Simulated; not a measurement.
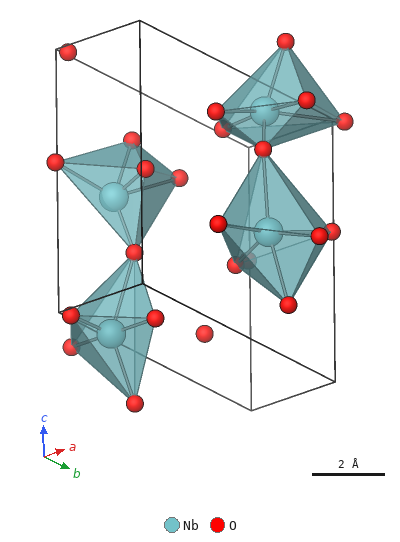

**Figure 1.** The input geometry (polyhedral view of the cell of the calculation, seen at an oblique angle; polyhedra are completed across the faces of the cell). An atom can appear more than once, as a periodic image.

**Nb2O5: geometry relaxation (part 1 of 3)**

Nb2O5 (P1, 14 atoms in the cell), computed with DFT PBEsol, scalar-relativistic, plane waves, PAW, no spin polarisation.

The structure derives from a Materials Project entry. It belongs to a series of runs on one base structure; here: all atoms moved at random, sigma 0.25 A a component, cell strained at random, sigma 0.01; relaxed back.

## Output
```
Engine: dft, x86_64-unknown-linux-gnu
Pseudopotentials: kind: paw
Pseudopotential: Nb, paw, valence charge 13, recommended cutoff 420 eV (normal), Nb.paw
Pseudopotential: O, paw, valence charge 6, recommended cutoff 420 eV (normal), O.paw
Functional definition: PBEsol
  exchange = pbesol_x
  correlation = pbesol_c
Crystal: 14 atoms, lattice volume = 199.449 Å³
Basis set: ecut = 420 eV, 3909 PW (Γ), exchange–correlation on 54×96×108 points (8 copies of the dense FFT grid, shifted against one another)
Bands: 70, of which v1, the nominal top of the filled ones, is band 56 counted from 1 (55 counted from 0)
Symmetry: 1 space group operations
Space group: P1 (ITA 1), of the structure as read, at distance tolerance 5.8e-5 Å
k-points: 52 of 96 (time reversal used)
Non-local potential: Nb, projectors of the file, l = 0: 3, l = 1: 2, l = 2: 2, l = 3: 1
Non-local potential: O, projectors of the file, l = 0: 2, l = 1: 2, l = 2: 1
PAW form: soft (Blöchl's): semilocal exchange-correlation on the pseudo side does not see the compensation charge
PAW frozen core: Nb, regenerated for the run's functional, and the local potential with it (the file was generated under x = pbe(κ = 0.804, μ = 0.2195149727645171), c = pbe(β = 0.06672455060314922))
PAW frozen core: O, regenerated for the run's functional, and the local potential with it (the file was generated under x = pbe(κ = 0.804, μ = 0.2195149727645171), c = pbe(β = 0.06672455060314922))
PAW one-centre angular grid: Nb, 590 points (default); XC on 64 Gauss nodes
PAW one-centre angular grid: O, 110 points (default); XC on 64 Gauss nodes
Initial density: superposition of atomic densities (neutral atoms: chi_scale 0, normalization atom), corrected by the library's trained network
Initial wavefunctions: pseudopotential atomic-orbital guess
Functional: x = pbesol(κ = 0.804, μ = 0.12345679012345678), c = pbesol(β = 0.046)
SCF iter   1: F=—  HF=-23581.533811 eV  |F-HF|=—  |Δ(HF+E_count)|=         —  Δρ=1.98e-2  dr2=1.08e0  ethr=1.77e-3  ⟨swp⟩=6.0  Hψ=13905  notcnv=0  defer=25
preconditioner: auto → Resta (q_TF=auto, 2.478 Å⁻¹)  ε∞=6.1  [insulator: Δε(μ)=0.776 eV  Ē_g=10.410 eV  σ=0.050 eV  W_gap=1.00  n_scr=52 (ndim 8)  ℏωp=23.5 eV  f_vac=0.151  D(μ)=0.00/eV (n_scr^D=0)  ε∞_Penn≈6.1]
SCF iter   2: F=—  HF=-23581.373463 eV  |F-HF|=—  |Δ(HF+E_count)|=   1.60e-1  Δρ=9.44e-3  dr2=1.74e-1  ethr=9.65e-4  ⟨swp⟩=2.1  Hψ=5683  notcnv=0  defer=410
SCF iter   3: F=—  HF=-23581.359360 eV  |F-HF|=—  |Δ(HF+E_count)|=   1.41e-2  Δρ=5.57e-3  dr2=6.36e-2  ethr=1.55e-4  ⟨swp⟩=2.0  Hψ=5188  notcnv=0  defer=410
SCF iter   4: F=—  HF=-23581.355889 eV  |F-HF|=—  |Δ(HF+E_count)|=   3.47e-3  Δρ=2.70e-3  dr2=2.12e-2  ethr=5.68e-5  ⟨swp⟩=2.0  Hψ=4557  notcnv=0  defer=410
SCF iter   5: F=—  HF=-23581.355595 eV  |F-HF|=—  |Δ(HF+E_count)|=   2.93e-4  Δρ=1.25e-3  dr2=4.09e-3  ethr=1.89e-5  ⟨swp⟩=2.0  Hψ=4592  notcnv=0  defer=410
SCF iter   6: F=—  HF=-23581.355833 eV  |F-HF|=—  |Δ(HF+E_count)|=   2.38e-4  Δρ=4.59e-4  dr2=5.28e-4  ethr=3.66e-6  ⟨swp⟩=2.0  Hψ=4736  notcnv=0  defer=410
SCF iter   7: F=—  HF=-23581.356199 eV  |F-HF|=—  |Δ(HF+E_count)|=   3.66e-4  Δρ=3.10e-4  dr2=2.06e-4  ethr=4.72e-7  ⟨swp⟩=2.0  Hψ=4829  notcnv=0  defer=410
SCF iter   8: F=—  HF=-23581.356238 eV  |F-HF|=—  |Δ(HF+E_count)|=   3.83e-5  Δρ=1.16e-4  dr2=3.23e-5  ethr=1.84e-7  ⟨swp⟩=2.0  Hψ=4790  notcnv=0  defer=410
SCF iter   9: F=—  HF=-23581.356520 eV  |F-HF|=—  |Δ(HF+E_count)|=   2.82e-4  Δρ=1.11e-4  dr2=2.89e-5  ethr=2.88e-8  ⟨swp⟩=2.0  Hψ=5720  notcnv=0  defer=410
SCF iter  10: F=—  HF=-23581.356520 eV  |F-HF|=—  |Δ(HF+E_count)|=   3.04e-7  Δρ=3.86e-5  dr2=3.41e-6  ethr=2.58e-8  ⟨swp⟩=2.0  Hψ=4742  notcnv=0  defer=410
SCF iter  11: F=—  HF=-23581.356524 eV  |F-HF|=—  |Δ(HF+E_count)|=   3.52e-6  Δρ=1.51e-5  dr2=5.74e-7  ethr=3.04e-9  ⟨swp⟩=2.0  Hψ=4781  notcnv=0  defer=410
SCF iter  12: F=—  HF=-23581.356524 eV  |F-HF|=—  |Δ(HF+E_count)|=   5.96e-7  Δρ=1.25e-5  dr2=3.56e-7  ethr=5.12e-10  ⟨swp⟩=2.0  Hψ=5205  notcnv=0  defer=410
SCF iter  13: F=-23581.356524 eV  HF=-23581.356524 eV  |F-HF|=4.37e-11  |Δ(HF+E_count)|=   8.00e-8  Δρ=5.38e-6  dr2=7.71e-8  ethr=8.93e-11  ⟨swp⟩=13.3  Hψ=26057  notcnv=0
SCF 1 converged in 13 iterations: F = -23581.356524 eV  dr2 = 7.71e-8
  greatest PAW one-centre occupation: 0.998 electrons in one spin orbital (limit 2), on the Nb atom at site 0 (counted from 0), in its partial waves of l = 0
relax step   1: F+E_penalty+E_count = -23581.35652446 eV  Δ(F+E_penalty+E_count) = +0.000e0 eV  max|allowed force component| = 2.898e1 eV/Å  Δτ_max = 0.0000 Å  P = +24.878 GPa  Ω = 199.449 Å³  (13 SCF iters, dr2 threshold 1.00e-7 eV, accepted)
Crystal: 14 atoms, lattice volume = 200.998 Å³
Basis set: ecut = 420 eV, 3943 PW (Γ), exchange–correlation on 54×96×108 points (8 copies of the dense FFT grid, shifted against one another)
Initial density: handed on by an earlier stage of this run
Initial wavefunctions: those handed on with the density
iter 1 solved again at ethr=1.90e-3 eV; its pass at ethr=3.10e-3 eV (dr2=2.13e0 eV) is discarded
SCF iter   1: F=—  HF=-23593.551559 eV  |F-HF|=—  |Δ(HF+E_count)|=         —  Δρ=3.35e-2  dr2=2.14e0  ethr=1.90e-3  ⟨swp⟩=2.0  Hψ=19603  notcnv=0
preconditioner: auto → Resta (q_TF=auto, 2.475 Å⁻¹)  ε∞=6.0  [insulator: Δε(μ)=1.857 eV  Ē_g=10.525 eV  σ=0.050 eV  W_gap=1.00  n_scr=56 (ndim 8)  ℏωp=23.4 eV  f_vac=0.150  D(μ)=0.00/eV (n_scr^D=0)  ε∞_Penn≈6.0]
SCF iter   2: F=—  HF=-23593.191831 eV  |F-HF|=—  |Δ(HF+E_count)|=   3.60e-1  Δρ=1.86e-2  dr2=4.85e-1  ethr=1.90e-3  ⟨swp⟩=2.7  Hψ=5991  notcnv=0
SCF iter   3: F=—  HF=-23593.119948 eV  |F-HF|=—  |Δ(HF+E_count)|=   7.19e-2  Δρ=8.72e-3  dr2=1.22e-1  ethr=4.33e-4  ⟨swp⟩=2.1  Hψ=5768  notcnv=0  defer=451
SCF iter   4: F=—  HF=-23593.105327 eV  |F-HF|=—  |Δ(HF+E_count)|=   1.46e-2  Δρ=4.57e-3  dr2=4.22e-2  ethr=1.09e-4  ⟨swp⟩=2.0  Hψ=4746  notcnv=0  defer=451
SCF iter   5: F=—  HF=-23593.098715 eV  |F-HF|=—  |Δ(HF+E_count)|=   6.61e-3  Δρ=1.34e-3  dr2=4.41e-3  ethr=3.77e-5  ⟨swp⟩=2.0  Hψ=4833  notcnv=0  defer=451
SCF iter   6: F=—  HF=-23593.098866 eV  |F-HF|=—  |Δ(HF+E_count)|=   1.51e-4  Δρ=5.18e-4  dr2=9.98e-4  ethr=3.94e-6  ⟨swp⟩=2.1  Hψ=4489  notcnv=0  defer=451
SCF iter   7: F=—  HF=-23593.099490 eV  |F-HF|=—  |Δ(HF+E_count)|=   6.24e-4  Δρ=3.95e-4  dr2=4.06e-4  ethr=8.91e-7  ⟨swp⟩=2.0  Hψ=5485  notcnv=0  defer=451
SCF iter   8: F=—  HF=-23593.099552 eV  |F-HF|=—  |Δ(HF+E_count)|=   6.22e-5  Δρ=1.23e-4  dr2=4.08e-5  ethr=3.62e-7  ⟨swp⟩=2.0  Hψ=4749  notcnv=0  defer=451
SCF iter   9: F=—  HF=-23593.099600 eV  |F-HF|=—  |Δ(HF+E_count)|=   4.83e-5  Δρ=7.26e-5  dr2=1.35e-5  ethr=3.64e-8  ⟨swp⟩=2.0  Hψ=4762  notcnv=0  defer=451
SCF iter  10: F=—  HF=-23593.099607 eV  |F-HF|=—  |Δ(HF+E_count)|=   7.33e-6  Δρ=4.24e-5  dr2=3.60e-6  ethr=1.21e-8  ⟨swp⟩=2.0  Hψ=5045  notcnv=0  defer=451
SCF iter  11: F=-23593.099611 eV  HF=-23593.099610 eV  |F-HF|=8.92e-7  |Δ(HF+E_count)|=   2.84e-6  Δρ=1.53e-5  dr2=6.08e-7  ethr=1.25e-9  ⟨swp⟩=15.9  Hψ=29291  notcnv=0
SCF 2 converged in 11 iterations: F = -23593.099611 eV  dr2 = 6.08e-7
[... from here on the iterations of each SCF are left out, up to the last one ...]
relax step   2: F+E_penalty+E_count = -23593.09961120 eV  Δ(F+E_penalty+E_count) = -1.174e1 eV  max|allowed force component| = 9.601e0 eV/Å  Δτ_max = 0.1947 Å  P = +4.086 GPa  Ω = 200.998 Å³  energy of the carried Pulay correction = -5.883e-3 eV  (11 SCF iters, dr2 threshold 1.40e-6 eV, accepted)
Crystal: 14 atoms, lattice volume = 198.428 Å³
Basis set: ecut = 420 eV, 3911 PW (Γ), exchange–correlation on 54×96×108 points (8 copies of the dense FFT grid, shifted against one another)
preconditioner: auto → Resta (q_TF=auto, 2.480 Å⁻¹)  ε∞=6.0  [insulator: Δε(μ)=1.999 eV  Ē_g=10.526 eV  σ=0.050 eV  W_gap=1.00  n_scr=54 (ndim 8)  ℏωp=23.6 eV  f_vac=0.147  D(μ)=0.00/eV (n_scr^D=0)  ε∞_Penn≈6.0]
SCF 3 converged in 10 iterations: F = -23598.172871 eV  dr2 = 1.28e-6
relax step   3: F+E_penalty+E_count = -23598.17287112 eV  Δ(F+E_penalty+E_count) = -5.073e0 eV  max|allowed force component| = 5.037e0 eV/Å  Δτ_max = 0.1949 Å  P = -0.678 GPa  Ω = 198.428 Å³  energy of the carried Pulay correction = +3.905e-3 eV  (10 SCF iters, dr2 threshold 1.40e-6 eV, accepted)
Crystal: 14 atoms, lattice volume = 193.716 Å³
Basis set: ecut = 420 eV, 3815 PW (Γ), exchange–correlation on 54×96×108 points (8 copies of the dense FFT grid, shifted against one another)
preconditioner: auto → Resta (q_TF=auto, 2.490 Å⁻¹)  ε∞=6.0  [insulator: Δε(μ)=2.040 eV  Ē_g=10.698 eV  σ=0.050 eV  W_gap=1.00  n_scr=52 (ndim 8)  ℏωp=23.9 eV  f_vac=0.145  D(μ)=0.00/eV (n_scr^D=0)  ε∞_Penn≈6.0]
SCF 4 converged in 9 iterations: F = -23601.197903 eV  dr2 = 8.42e-7
relax step   4: F+E_penalty+E_count = -23601.19790312 eV  Δ(F+E_penalty+E_count) = -3.025e0 eV  max|allowed force component| = 2.032e0 eV/Å  Δτ_max = 0.1948 Å  P = -0.098 GPa  Ω = 193.716 Å³  energy of the carried Pulay correction = +2.219e-2 eV  (9 SCF iters, dr2 threshold 1.40e-6 eV, accepted)
Crystal: 14 atoms, lattice volume = 193.302 Å³
Basis set: ecut = 420 eV, 3813 PW (Γ), exchange–correlation on 54×96×108 points (8 copies of the dense FFT grid, shifted against one another)
preconditioner: auto → Resta (q_TF=auto, 2.491 Å⁻¹)  ε∞=6.0  [insulator: Δε(μ)=2.019 eV  Ē_g=10.684 eV  σ=0.050 eV  W_gap=1.00  n_scr=54 (ndim 8)  ℏωp=23.9 eV  f_vac=0.154  D(μ)=0.00/eV (n_scr^D=0)  ε∞_Penn≈6.0]
SCF 5 converged in 9 iterations: F = -23602.156345 eV  dr2 = 6.34e-7
relax step   5: F+E_penalty+E_count = -23602.15634461 eV  Δ(F+E_penalty+E_count) = -9.584e-1 eV  max|allowed force component| = 8.359e-1 eV/Å  Δτ_max = 0.2000 Å  P = -0.018 GPa  Ω = 193.302 Å³  energy of the carried Pulay correction = +2.381e-2 eV  (9 SCF iters, dr2 threshold 1.40e-6 eV, accepted)
Crystal: 14 atoms, lattice volume = 193.922 Å³
Basis set: ecut = 420 eV, 3817 PW (Γ), exchange–correlation on 54×96×108 points (8 copies of the dense FFT grid, shifted against one another)
preconditioner: auto → Resta (q_TF=auto, 2.490 Å⁻¹)  ε∞=6.0  [insulator: Δε(μ)=2.065 eV  Ē_g=10.685 eV  σ=0.050 eV  W_gap=1.00  n_scr=52 (ndim 8)  ℏωp=23.9 eV  f_vac=0.158  D(μ)=0.00/eV (n_scr^D=0)  ε∞_Penn≈6.0]
SCF 6 converged in 9 iterations: F = -23602.429979 eV  dr2 = 6.45e-7
relax step   6: F+E_penalty+E_count = -23602.42997885 eV  Δ(F+E_penalty+E_count) = -2.736e-1 eV  max|allowed force component| = 2.789e-1 eV/Å  Δτ_max = 0.2000 Å  P = +0.121 GPa  Ω = 193.922 Å³  energy of the carried Pulay correction = +2.138e-2 eV  (9 SCF iters, dr2 threshold 1.40e-6 eV, accepted)
Crystal: 14 atoms, lattice volume = 194.985 Å³
Basis set: ecut = 420 eV, 3833 PW (Γ), exchange–correlation on 54×96×108 points (8 copies of the dense FFT grid, shifted against one another)
preconditioner: auto → Resta (q_TF=auto, 2.487 Å⁻¹)  ε∞=5.9  [insulator: Δε(μ)=2.169 eV  Ē_g=10.698 eV  σ=0.050 eV  W_gap=1.00  n_scr=54 (ndim 8)  ℏωp=23.8 eV  f_vac=0.159  D(μ)=0.00/eV (n_scr^D=0)  ε∞_Penn≈5.9]
SCF 7 converged in 7 iterations: F = -23602.443555 eV  dr2 = 7.13e-7
relax step   7: F+E_penalty+E_count = -23602.44355476 eV  Δ(F+E_penalty+E_count) = -1.358e-2 eV  max|allowed force component| = 4.367e-2 eV/Å  Δτ_max = 0.0520 Å  P = -0.217 GPa  Ω = 194.985 Å³  energy of the carried Pulay correction = +1.722e-2 eV  (7 SCF iters, dr2 threshold 1.40e-6 eV, accepted)
Crystal: 14 atoms, lattice volume = 194.701 Å³
Basis set: ecut = 420 eV, 3825 PW (Γ), exchange–correlation on 54×96×108 points (8 copies of the dense FFT grid, shifted against one another)
preconditioner: auto → Resta (q_TF=auto, 2.488 Å⁻¹)  ε∞=5.9  [insulator: Δε(μ)=2.181 eV  Ē_g=10.725 eV  σ=0.050 eV  W_gap=1.00  n_scr=54 (ndim 8)  ℏωp=23.8 eV  f_vac=0.158  D(μ)=0.00/eV (n_scr^D=0)  ε∞_Penn≈5.9]
SCF 8 converged in 6 iterations: F = -23602.446280 eV  dr2 = 2.24e-7
relax step   8: F+E_penalty+E_count = -23602.44627996 eV  Δ(F+E_penalty+E_count) = -2.725e-3 eV  max|allowed force component| = 5.755e-3 eV/Å  Δτ_max = 0.0115 Å  P = +0.016 GPa  Ω = 194.701 Å³  energy of the carried Pulay correction = +1.833e-2 eV  (6 SCF iters, dr2 threshold 2.57e-7 eV, accepted)
Basis set: ecut = 420 eV, 3825 PW (Γ), exchange–correlation on 54×90×108 points (8 copies of the dense FFT grid, shifted against one another)
Initial wavefunctions: pseudopotential atomic-orbital guess (no wavefunctions were taken with the density)
preconditioner: auto → Resta (q_TF=auto, 2.488 Å⁻¹)  ε∞=5.9  [insulator: Δε(μ)=2.176 eV  Ē_g=10.720 eV  σ=0.050 eV  W_gap=1.00  n_scr=54 (ndim 8)  ℏωp=23.8 eV  f_vac=0.159  D(μ)=0.00/eV (n_scr^D=0)  ε∞_Penn≈5.9]
SCF 9 converged in 8 iterations: F = -23602.433266 eV  dr2 = 2.21e-10
relax step   9: F+E_penalty+E_count = -23602.43326643 eV  Δ(F+E_penalty+E_count) = +1.301e-2 eV  max|allowed force component| = 5.824e-3 eV/Å  Δτ_max = 0.0000 Å  P = -0.101 GPa  Ω = 194.701 Å³  stress off target by 2.47e-1 GPa  SCF on the basis re-selected at this cell (its energy is not comparable with the rows above)  (8 SCF iters)
basis re-selected at this cell: Δ(F+E_penalty+E_count) = +1.301e-2 eV, ΔP = -0.117 GPa vs the last step (what re-selecting the basis moved, of the pressure what is left beyond the Pulay correction that the steps carried, after the strain that the cell walked since its last selection, with what the two solves' SCF thresholds leave and, on support functions, any second-order correction that the steps lacked; it is no measure of the basis error at this ecutwfc). The dense FFT grid was sized anew with the basis: this SCF ran on 27×45×54 points, the steps before it on 27×48×54, so part of this shift can come from that change (see relax.cell in the input reference). This SCF's stress stands 2.47e-1 GPa from its target on what of the cell is left free (relax.cell.stress_tol is 1.00e-1 GPa) and its largest allowed force component is 5.82e-3 eV/Å (relax.f_tol is 1.00e-2 eV/Å): not within both, so this SCF does not close the relaxation
Crystal: 14 atoms, lattice volume = 194.535 Å³
Basis set: ecut = 420 eV, 3823 PW (Γ), exchange–correlation on 54×90×108 points (8 copies of the dense FFT grid, shifted against one another)
preconditioner: auto → Resta (q_TF=auto, 2.488 Å⁻¹)  ε∞=5.9  [insulator: Δε(μ)=2.178 eV  Ē_g=10.727 eV  σ=0.050 eV  W_gap=1.00  n_scr=54 (ndim 8)  ℏωp=23.8 eV  f_vac=0.158  D(μ)=0.00/eV (n_scr^D=0)  ε∞_Penn≈5.9]
SCF 10 converged in 6 iterations: F = -23602.434162 eV  dr2 = 3.83e-8
relax step  10: F+E_penalty+E_count = -23602.43416207 eV  Δ(F+E_penalty+E_count) = -8.956e-4 eV  max|allowed force component| = 7.967e-3 eV/Å  Δτ_max = 0.0031 Å  P = +0.045 GPa  Ω = 194.535 Å³  energy of the carried Pulay correction = +6.554e-4 eV  (6 SCF iters, dr2 threshold 1.53e-7 eV, accepted)
iter 1 solved again at ethr=4.92e-8 eV; its pass at ethr=3.10e-3 eV (dr2=5.51e-5 eV) is discarded
SCF iter   1: F=—  HF=-23602.433776 eV  |F-HF|=—  |Δ(HF+E_count)|=         —  Δρ=1.98e-5  dr2=1.03e-7  ethr=4.92e-8  ⟨swp⟩=4.0  Hψ=25464  notcnv=0
preconditioner: auto → Resta (q_TF=auto, 2.488 Å⁻¹)  ε∞=5.9  [insulator: Δε(μ)=2.176 eV  Ē_g=10.726 eV  σ=0.050 eV  W_gap=1.00  n_scr=54 (ndim 8)  ℏωp=23.8 eV  f_vac=0.159  D(μ)=0.00/eV (n_scr^D=0)  ε∞_Penn≈5.9]
SCF iter   2: F=—  HF=-23602.433669 eV  |F-HF|=—  |Δ(HF+E_count)|=   1.07e-4  Δρ=1.05e-5  dr2=5.10e-8  ethr=9.16e-11  ⟨swp⟩=3.1  Hψ=8327  notcnv=0
SCF iter   3: F=—  HF=-23602.433671 eV  |F-HF|=—  |Δ(HF+E_count)|=   1.95e-6  Δρ=4.97e-6  dr2=1.94e-8  ethr=4.56e-11  ⟨swp⟩=2.0  Hψ=5283  notcnv=0
SCF iter   4: F=—  HF=-23602.433672 eV  |F-HF|=—  |Δ(HF+E_count)|=   4.74e-7  Δρ=1.34e-6  dr2=5.37e-9  ethr=1.74e-11  ⟨swp⟩=2.0  Hψ=5367  notcnv=0
SCF iter   5: F=—  HF=-23602.433672 eV  |F-HF|=—  |Δ(HF+E_count)|=   2.41e-9  Δρ=9.74e-7  dr2=1.53e-9  ethr=4.80e-12  ⟨swp⟩=2.0  Hψ=5089  notcnv=0
SCF iter   6: F=—  HF=-23602.433672 eV  |F-HF|=—  |Δ(HF+E_count)|=   1.07e-8  Δρ=8.11e-7  dr2=1.33e-9  ethr=1.00e-12  ⟨swp⟩=7.3  Hψ=18738  notcnv=0
SCF iter   7: F=-23602.433672 eV  HF=-23602.433672 eV  |F-HF|=5.46e-11  |Δ(HF+E_count)|=  7.86e-10  Δρ=1.08e-7  dr2=1.76e-11  ethr=1.00e-12  ⟨swp⟩=5.0  Hψ=19643  notcnv=0
SCF 11 converged in 7 iterations: F = -23602.433672 eV  dr2 = 1.76e-11
relax step  11: F+E_penalty+E_count = -23602.43367188 eV  Δ(F+E_penalty+E_count) = +4.902e-4 eV  max|allowed force component| = 8.013e-3 eV/Å  Δτ_max = 0.0000 Å  P = +0.042 GPa  Ω = 194.535 Å³  stress off target by 6.80e-2 GPa  SCF on the basis re-selected at this cell (its energy is not comparable with the rows above)  (7 SCF iters)
```

Run time: the PBEsol cell relaxation behind this (14 atoms in its input) took 2.3 min of wall time on 2 threads of AMD EPYC 9R45 (Zen 5), with a peak memory of 0.89 GiB. Launch command: `dft run input.yaml --threads 2 --pin off --max-ram 5120MiB --backend cpu --events-out ev --progress --plain --runs-dir out`. The host was shared, and the program was a development build.
